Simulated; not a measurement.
Single-point calculation of Si

System: Si (4 atoms in the cell).
Method: DFT, LDA, plane waves, PAW, PAW set soft_1, no spin polarisation.

The structure derives from a Materials Project entry. Figures and captions count atoms from 1; the log counts them from 0 in places.

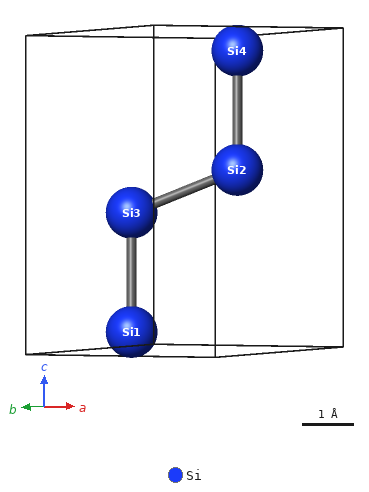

The structure as given in the input (ball-and-stick view of the cell of the calculation, seen at an oblique angle; atoms are numbered from 1 in the order of the input). An atom can appear more than once, as a periodic image.

Input file:
```yaml
crystal:
  lattice:
    - [3.801685131, 0.0, 0.0]
    - [-1.9008425655, 3.2923559006, 0.0]
    - [0.0, 0.0, 6.2886938955]
  atoms:
    - { symbol: Si, position: [0.3333333333, 0.6666666667, 0.0630360467] }
    - { symbol: Si, position: [0.6666666667, 0.3333333333, 0.5630360467] }
    - { symbol: Si, position: [0.3333333333, 0.6666666667, 0.4369639533] }
    - { symbol: Si, position: [0.6666666667, 0.3333333333, 0.9369639533] }
basis:
  ecutwfc: 420
  ecutrho_ratio: 8
kpoints:
  mp_grid: { grid: [12, 12, 6], shift: [0.5, 0.5, 0.5] }
hamiltonian:
  xc: lda
  pseudopotentials: { kind: paw, paw: { folder: soft_1 } }
scf:
  occupations: { method: tetrahedron_uncorrected }
output:
  forces: true
  eigenvalues: true
  stress: true
```

Hardware: 1 thread of Intel Xeon @ 2.50GHz (Skylake/Cascade Lake), 32 GiB of memory available, shared host.

Command:
```bash
dft run input.yaml --threads 1 --pin off --max-ram 3072MiB --backend cpu --events-out ev --progress --plain --runs-dir out
```

Output:
```
Warning: [file] the record states the generating functional pbe (its physics header spells it `PBE`), which answers neither for hamiltonian.xc's functional nor for the lda family's — results may be inconsistent (PPs are generated against a specific XC)
Warning: crystal.symmetry: narrowed to the stabiliser of the k-point mesh — unitary ops 24 → 8; excluded 16 operations that carry a point of the 12×12×6 mesh (shift [0.5, 0.5, 0.5]) off the mesh (the run samples exactly the mesh kpoints.mp_grid names, as under crystal.symmetry.detect: false, and its converged state has the mesh's symmetry, not the crystal's; ε∞, the Born charges and the force constants of a linear response (`dielectric:` by the response, `phonons.method: dfpt`) are averaged over those of the crystal's operations that the state keeps within a tolerance, where `mesh_tensors`, `unaveraged_element` or `gamma_mean_max_change_ev_ang2` stands beside them; a row that `dielectric.field_direction` solves alone is averaged likewise, with nothing beside; a Γ-centred mesh of equal divisions is mapped onto itself by every operation and keeps the whole group, as does a half-shifted one under kpoints.further_shifts: images)
Engine: dft, x86_64-unknown-linux-gnu
Pseudopotentials: kind: paw
Pseudopotential: Si, paw, valence charge 4, recommended cutoff 420 eV (normal), [file]
Functional definition: SPW92
  exchange = slater_x
  correlation = pw_c
Crystal: 4 atoms, lattice volume = 78.712 Å³
Basis set: ecut = 420 eV, 1521 PW (Γ)
Bands: 12, of which v1, the nominal top of the filled ones, is band 8 counted from 1 (7 counted from 0)
Symmetry: 8 space group operations
k-points: 126 of 864
Non-local potential: Si, projectors of the file, l = 0: 2, l = 1: 2, l = 2: 1
PAW form: soft (Blöchl's): semilocal exchange-correlation on the pseudo side does not see the compensation charge
PAW frozen core: Si, regenerated for the run's functional, and the local potential with it (the file was generated under x = pbe(κ = 0.804, μ = 0.2195149727645171), c = pbe(β = 0.06672455060314922))
PAW one-centre angular grid: Si, 110 points (default); XC on 64 Gauss nodes
Initial density: superposition of atomic densities (chi_scale 0.1, normalization cell)
Initial wavefunctions: pseudopotential atomic-orbital guess
Functional: x = slater, c = lda
SCF iter   1: F=—  HF=-2435.103732 eV  |F-HF|=—  |Δ(HF+E_count)|=         —  Δρ=4.71e-2  dr2=1.67e0  ethr=3.10e-3  ⟨swp⟩=7.7  Hψ=12480  notcnv=0
preconditioner: auto → none  [insulator: Δε(μ)=0.859 eV  Ē_g=8.066 eV  n_scr=10 (ndim 8)  ℏωp=16.7 eV  f_vac=0.000  ε∞_Penn≈5.3]
SCF iter   2: F=—  HF=-2434.626396 eV  |F-HF|=—  |Δ(HF+E_count)|=   4.77e-1  Δρ=1.94e-2  dr2=2.33e-1  ethr=3.10e-3  ⟨swp⟩=3.3  Hψ=4059  notcnv=0
SCF iter   3: F=—  HF=-2434.562698 eV  |F-HF|=—  |Δ(HF+E_count)|=   6.37e-2  Δρ=1.80e-3  dr2=1.69e-3  ethr=1.46e-3  ⟨swp⟩=3.0  Hψ=2983  notcnv=0
SCF iter   4: F=—  HF=-2434.562510 eV  |F-HF|=—  |Δ(HF+E_count)|=   1.88e-4  Δρ=6.25e-5  dr2=2.44e-6  ethr=1.06e-5  ⟨swp⟩=3.2  Hψ=2935  notcnv=0
SCF iter   5: F=—  HF=-2434.562512 eV  |F-HF|=—  |Δ(HF+E_count)|=   2.27e-6  Δρ=1.87e-5  dr2=1.80e-7  ethr=6.25e-10  ⟨swp⟩=5.8  Hψ=6366  notcnv=0
SCF iter   6: F=-2434.562512 eV  HF=-2434.562512 eV  |F-HF|=1.45e-9  |Δ(HF+E_count)|=   3.08e-9  Δρ=2.64e-6  dr2=4.60e-9  ethr=6.25e-10  ⟨swp⟩=4.7  Hψ=5162  notcnv=0
SCF 1 converged in 6 iterations: F = -2434.562512 eV  dr2 = 4.60e-9
  greatest PAW one-centre occupation: 0.629 electrons in one spin orbital (limit 2), on the Si atom at site 3 (counted from 0), in its partial waves of l = 0
```

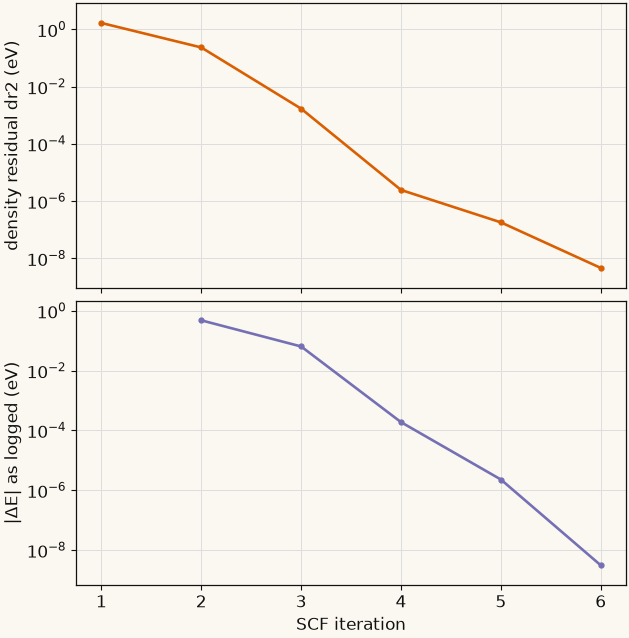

Convergence of the self-consistent field: density residual dr2 and size of the energy change against the SCF iteration. The residual falls at every step.

```
SCF converged after 6 iterations
Free energy (F): -2434.562512 eV
Harris-Foulkes:  -2434.562512 eV  (|F-HF|=1.45e-9)
Internal energy: -2434.562512 eV  (E = F + TS)
E sigma→0 (E₀):  -2434.562512 eV
Fermi energy:    6.398597 eV
--- Per-component energies (eV) ---
  E_band       = 17.545472
  E_kinetic    = 163.843023
  E_local      = -100.761594  (includes V_loc(G=0)·N_el)
  E_nonlocal   = 95.751105
  E_hartree    = 29.913929
  E_xc         = -224.477414
  E_vxc        = -192.780548  (∫ρ·V_xc dr)
  E_paw        = -1940.080204  (= ΣΔE_a)
  E_vpaw       = -8.334577  (= ΣTr[D̂ρ^β])
  E_aug_tail   = 0.000007  (compensation charges beyond the density's cutoff)
  E_ewald      = -459.088688
  E_core_change = 0.337323  (= ΣΔE_core)
  E_smearing   = -0.000000  (= −TS)
  E_closure    = 0.000000  (closes the sum)
  Σ components = -2434.562512   (vs F -2434.562512, Δ=0.00e0)
--- Forces (eV/Å), atoms counted from 1 ---
  atom   1  Si    -0.00013139     0.00007586     0.00075915
  atom   2  Si     0.00013139    -0.00007586     0.00075915
  atom   3  Si    -0.00013139     0.00007586    -0.00075915
  atom   4  Si     0.00013139    -0.00007586    -0.00075915
  max |Σ_I F_I| component: 1.39e-17 eV/Å
--- Stress (GPa, compression-positive) ---
        0.008794       0.002389       0.000000
        0.002389       0.011552       0.000000
        0.000000       0.000000       0.035210
  P = ⅓ Tr σ = 0.0185 GPa (0.185 kbar)
--- Band table (eV; the first three rows and the last of 126) ---
  k-point 0: bands = ["-5.7932", "-3.5718", "-0.6988", "4.4071", "4.8134", "5.6936", "6.0750", "6.3138", "7.9166", "8.4103", "8.7471", "9.0274"]
  k-point 1: bands = ["-5.6113", "-4.1173", "0.1834", "4.4381", "4.5621", "4.9580", "5.7513", "6.0105", "8.0945", "8.6303", "9.0239", "9.2577"]
  k-point 2: bands = ["-5.2539", "-4.7387", "1.4653", "2.9307", "4.8621", "5.2270", "5.2827", "5.6021", "8.4255", "8.8611", "9.0845", "9.4536"]
  k-point 125: bands = ["-3.2363", "-2.7854", "-0.9775", "-0.5097", "3.4674", "3.8426", "4.2398", "4.2744", "7.0930", "7.3723", "8.1202", "8.5367"]
```

Key numbers:

- outcome: converged
- space group (tolerance 0.01 Å): P6₃/mmc (194)
- electrons treated: 16
- free energy: −2434.5625 eV
- Fermi energy: 6.399 eV
- gap on the k-point mesh: 0.41 eV
- pressure: 0.02 GPa
- largest force (length of the vector): 0.001 eV/Å
- wall time: 8.8 s
- peak memory: 0.42 GiB

Notes:

Settings chosen away from the usual ones: scf.occupations.width removed; scf.occupations.method set to tetrahedron_uncorrected (from gaussian); kpoints.mp_grid.shift set to [0.5, 0.5, 0.5]; basis.ecutrho_ratio set to 8. The program warns: the PAW datasets were made with another functional; the k-point mesh lowers the symmetry that the run can use.
